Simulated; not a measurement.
Field-gradient calculation, with input and output: Mg

Mg (I4/mmm, 1 atom in the cell), computed with DFT, LDA, PAW with the program's default frozen-core files, scalar-relativistic, no spin polarisation.

The structure derives from an entry of the Crystallography Open Database. It belongs to a series of runs on one base structure; here: equal xx and yy strain of -1 %, PAW files.

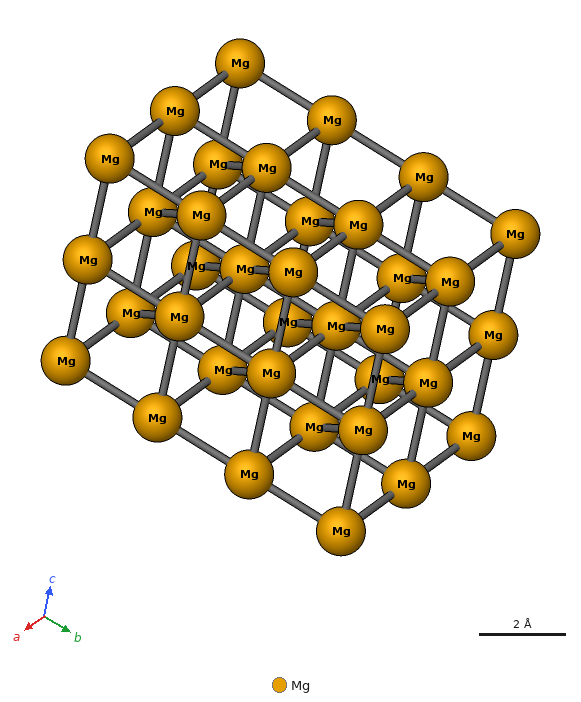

The structure as given in the input (ball-and-stick view of the cell of the calculation, repeated 2 × 3 × 2, seen at an oblique angle). Near neighbours in the crystal (not all of them lie inside the picture): Mg has 8 Mg at 2.54 Å.

### The input
```yaml
crystal:
  lattice:
    - [-1.461735, 1.461735, 1.4765]
    - [1.461735, -1.461735, 1.4765]
    - [1.461735, 1.461735, -1.4765]
  atoms:
    - { symbol: Mg, position: [0.0, 0.0, 0.0] }
kpoints:
  mp_grid: { grid: [19, 19, 19] }
scf:
  occupations: { method: fermi_dirac, width: 0.03 }
hamiltonian:
  xc: lda
  pseudopotentials: { kind: paw }
output:
  forces: true
  stress: true
  eigenvalues: true
  efg: { contact_densities: true }
  write_density: true
  write_potential: true
  elf: true
  volumetric_format: npy
```

Machine: 1 thread of Intel Xeon (Granite Rapids), 64 GiB of memory available, shared host.

Launched with:
```bash
dft run input.yaml --threads 1 --pin off --max-ram 3072MiB --backend cpu --events-out ev --progress --plain --runs-dir out
```

### The program's output
```
Engine: dft, x86_64-unknown-linux-gnu
Pseudopotentials: kind: paw
Pseudopotential: Mg, paw, valence charge 10, recommended cutoff 420 eV (normal), Mg.paw
Functional definition: SPW92
  exchange = slater_x
  correlation = pw_c
Crystal: 1 atoms, lattice volume = 12.619 Å³
Basis set: ecut = 420 eV, 233 PW (Γ)
Bands: 9, of which v1, the nominal top of the filled ones, is band 5 counted from 1 (4 counted from 0)
Symmetry: 16 space group operations
Space group: I4/mmm (ITA 139), of the structure as read, at distance tolerance 2.3e-5 Å
k-points: 550 of 6859
Non-local potential: Mg, projectors of the file, l = 0: 3, l = 1: 2, l = 2: 1
PAW form: soft (Blöchl's): semilocal exchange-correlation on the pseudo side does not see the compensation charge
PAW frozen core: Mg, regenerated for the run's functional, and the local potential with it (the file was generated under x = pbe(κ = 0.804, μ = 0.2195149727645171), c = pbe(β = 0.06672455060314922))
PAW one-centre angular grid: Mg, 110 points (default); XC on 64 Gauss nodes
Initial density: superposition of atomic densities (neutral atoms: chi_scale 0, normalization atom), corrected by the library's trained network
Initial wavefunctions: pseudopotential atomic-orbital guess
Functional: x = slater, c = lda
SCF iter   1: F=—  HF=-1900.502718 eV  |F-HF|=—  |Δ(HF+E_count)|=         —  Δρ=9.07e-3  dr2=2.95e-3  ethr=1.77e-3  ⟨swp⟩=5.8  Hψ=35216  notcnv=0
preconditioner: auto → none  [metal: Δε(μ)=0.005 eV  Ē_g=14.357 eV  σ=0.030 eV  W_gap=0.04  n_scr=0 (ndim 8)  ℏωp=14.8 eV  f_vac=0.000  D(μ)=0.33/eV (n_scr^D=0)]
SCF iter   2: F=—  HF=-1900.498065 eV  |F-HF|=—  |Δ(HF+E_count)|=   4.65e-3  Δρ=2.69e-3  dr2=3.24e-4  ethr=2.95e-5  ⟨swp⟩=2.0  Hψ=14277  notcnv=0  defer=20
SCF iter   3: F=—  HF=-1900.497745 eV  |F-HF|=—  |Δ(HF+E_count)|=   3.20e-4  Δρ=4.23e-4  dr2=1.91e-5  ethr=3.24e-6  ⟨swp⟩=2.0  Hψ=8603  notcnv=0  defer=20
SCF iter   4: F=—  HF=-1900.497741 eV  |F-HF|=—  |Δ(HF+E_count)|=   4.16e-6  Δρ=3.97e-5  dr2=6.68e-8  ethr=1.91e-7  ⟨swp⟩=1.1  Hψ=5080  notcnv=0  defer=20
iter 5 did not close the SCF: its close was put off for the readings that it lacked (scf_convergence_deferred on its scf_iter line)
SCF iter   5: F=-1900.497741 eV  HF=-1900.497741 eV  |F-HF|=1.67e-10  |Δ(HF+E_count)|=   6.30e-8  Δρ=1.97e-6  dr2=1.19e-10  ethr=6.68e-10  ⟨swp⟩=2.0  Hψ=7678  notcnv=0  defer=20
SCF iter   6: F=-1900.497741 eV  HF=-1900.497741 eV  |F-HF|=4.55e-13  |Δ(HF+E_count)|=  2.14e-10  Δρ=2.36e-7  dr2=1.69e-12  ethr=1.19e-12  ⟨swp⟩=4.0  Hψ=21160  notcnv=0
SCF 1 converged in 6 iterations: F = -1900.497741 eV  dr2 = 1.69e-12
  greatest PAW one-centre occupation: 1.001 electrons in one spin orbital (limit 2), on the Mg atom at site 0 (counted from 0), in its partial waves of l = 1
SCF converged after 6 iterations
Free energy (F): -1900.497741 eV
Harris-Foulkes:  -1900.497741 eV  (|F-HF|=4.55e-13)
Internal energy: -1900.496781 eV  (E = F + TS)
E sigma→0 (E₀):  -1900.497261 eV
Entropy (-TS):   -0.000960 eV (-0.960 meV/atom)
Fermi energy:    11.999868 eV
--- Per-component energies (eV) ---
  E_band       = -292.120268
  E_kinetic    = 80.683304
  E_local      = -1364.324738  (includes V_loc(G=0)·N_el)
  E_nonlocal   = 97.122204
  E_hartree    = 479.701233
  E_xc         = -31.262348
  E_vxc        = -40.674380  (∫ρ·V_xc dr)
  E_paw        = -269.307947  (= ΣΔE_a)
  E_vpaw       = -24.329093  (= ΣTr[D̂ρ^β])
  E_aug_tail   = 0.000000  (compensation charges beyond the density's cutoff)
  E_ewald      = -893.258969
  E_core_change = 0.150479  (= ΣΔE_core)
  E_smearing   = -0.000960  (= −TS)
  E_closure    = 0.000000  (closes the sum)
  Σ components = -1900.497741   (vs F -1900.497741, Δ=0.00e0)
--- Forces (eV/Å), atoms counted from 1 ---
  atom   1  Mg     0.00000000    -0.00000000    -0.00000000
  max |Σ_I F_I| component: 1.73e-31 eV/Å
--- Stress (GPa, compression-positive) ---
       59.899140      -0.000000      -0.000000
       -0.000000      59.899140       0.000000
       -0.000000       0.000000      59.931263
  P = ⅓ Tr σ = 59.9098 GPa (599.098 kbar)
--- PAW observables at the nuclei: V_zz in 10²¹ V/m², potentials from the cell's mean, atoms counted from 1 ---
  atom   1  Mg V_zz =    +0.010312   η = 0.0000   by run symmetry: allowed
            electrostatic potential = -1105.212020 V   contact ρ = 7720.054205 e/Å³
--- Band table (eV; the first three rows and the last of 550) ---
  k-point 0: bands = ["-63.0007", "-30.2671", "-30.2671", "-30.2671", "2.0400", "29.2446", "29.2446", "29.5368", "32.0943"]
  k-point 1: bands = ["-62.9992", "-30.2751", "-30.2696", "-30.2672", "2.1395", "28.6502", "28.7126", "29.1287", "31.4585"]
  k-point 2: bands = ["-62.9951", "-30.2981", "-30.2768", "-30.2674", "2.4366", "26.4242", "27.6265", "28.8269", "30.4527"]
  k-point 549: bands = ["-62.9114", "-30.4659", "-30.4617", "-30.4601", "15.3767", "15.9158", "17.9178", "18.2721", "18.7717"]
```

### File rho_z.tsv
```
# z_ang	rho[e/angstrom^3]
# format = dft-planar-average/11
# lattice	-1.461735000	1.461735000	1.476500000
# lattice	1.461735000	-1.461735000	1.476500000
# lattice	1.461735000	1.461735000	-1.476500000
# sites	1
# site	12	0.000000000	0.000000000	0.000000000
0.000000	2.221037e0
0.141131	2.019360e0
0.282261	1.518744e0
0.423392	9.543613e-1
0.564523	5.284483e-1
0.705653	3.023290e-1
0.846784	2.185035e-1
0.987915	1.957934e-1
1.129046	1.897887e-1
1.270176	1.883193e-1
1.411307	1.897887e-1
1.552438	1.957934e-1
1.693568	2.185035e-1
1.834699	3.023290e-1
1.975830	5.284483e-1
2.116960	9.543613e-1
2.258091	1.518744e0
2.399222	2.019360e0
```

### File v_z.tsv
```
# z_ang	v_es[eV]	v_tot[eV]
# format = dft-planar-average/11
# xc	lda
# density_cutoff_ev	1680
# datasets	Mg=:simpson_from_first_knot:soft:shift=-2528677
# lattice	-1.461735000	1.461735000	1.476500000
# lattice	1.461735000	-1.461735000	1.476500000
# lattice	1.461735000	1.461735000	-1.476500000
# sites	1
# site	12	0.000000000	0.000000000	0.000000000
0.000000	-6.225358e0	-1.747236e1
0.141131	-5.552351e0	-1.673873e1
0.282261	-3.661803e0	-1.467217e1
0.423392	-9.249204e-1	-1.166292e1
0.564523	2.112154e0	-8.293928e0
0.705653	4.879716e0	-5.191375e0
0.846784	6.982079e0	-2.813565e0
0.987915	8.317794e0	-1.301449e0
1.129046	9.016846e0	-5.204611e-1
1.270176	9.232075e0	-2.843077e-1
1.411307	9.016846e0	-5.204611e-1
1.552438	8.317794e0	-1.301449e0
1.693568	6.982079e0	-2.813565e0
1.834699	4.879716e0	-5.191375e0
1.975830	2.112154e0	-8.293928e0
2.116960	-9.249204e-1	-1.166292e1
2.258091	-3.661803e0	-1.467217e1
2.399222	-5.552351e0	-1.673873e1
```

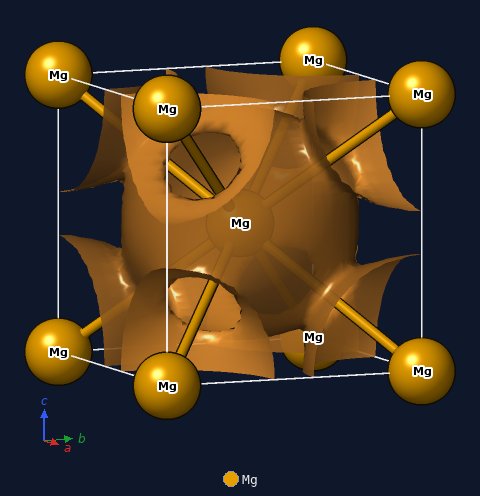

Isosurface of the ELF at 0.5 (orange), seen slightly off an axis. Core shells and regions of very low density are left out. Sticks mark near contacts. The outline is the cell set on symmetry axes. The ELF exceeds this value in one network that runs through the whole crystal, counted in one cell of 2 atoms.  Values along the shortest contacts: Mg–Mg (2.54 Å): the ELF is about 0.40 at the midpoint, which marks nearly free electrons, as in a simple metal. In a PAW calculation such maps are meaningful between the atoms, not at the nuclei.

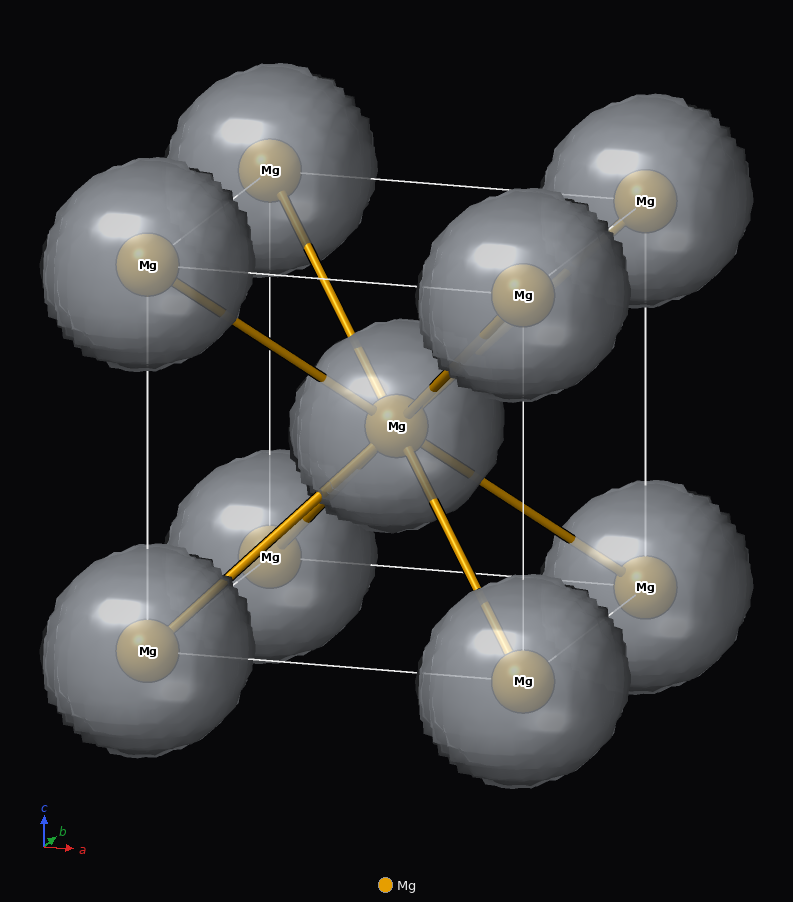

Isosurface of the valence electron density at 0.4 e/Å³ (grey), seen slightly off an axis. Sticks mark near contacts. The outline is the cell set on symmetry axes. At this value the density breaks into separate islands; it holds about 80 % of the electrons treated as valence (semicore included). It is pinched off along the Mg–Mg (2.54 Å) contacts. On the grid the lowest density along these lines, outside the cores, is 0.18 e/Å³ (Mg–Mg, 2.54 Å).

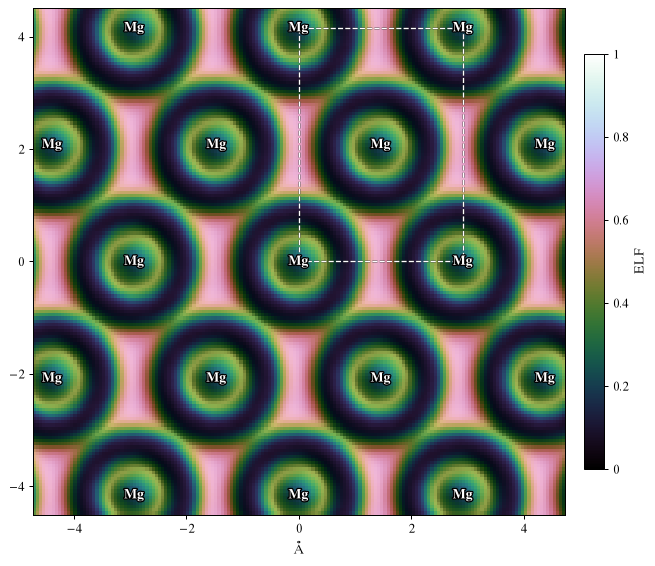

Electron localisation function on the (011̄) plane of the conventional cell. Atoms in the plane: Mg. The ELF has a maximum of about 0.65 in the space between the atoms.

### Summary

- outcome: converged
- space group (tolerance 0.01 Å): I4/mmm (139)
- electrons treated: 10
- free energy: −1900.4977 eV
- Fermi energy: 12.000 eV
- pressure: 59.91 GPa
- field gradient V_zz (10²¹ V/m²): Mg 0.0103
- largest force (length of the vector): under 0.001 eV/Å
- wall time: 4.5 s
- peak memory: 0.37 GiB

### Notes

The cell is under a pressure of 60 GPa at this level, so it is not at its equilibrium volume.
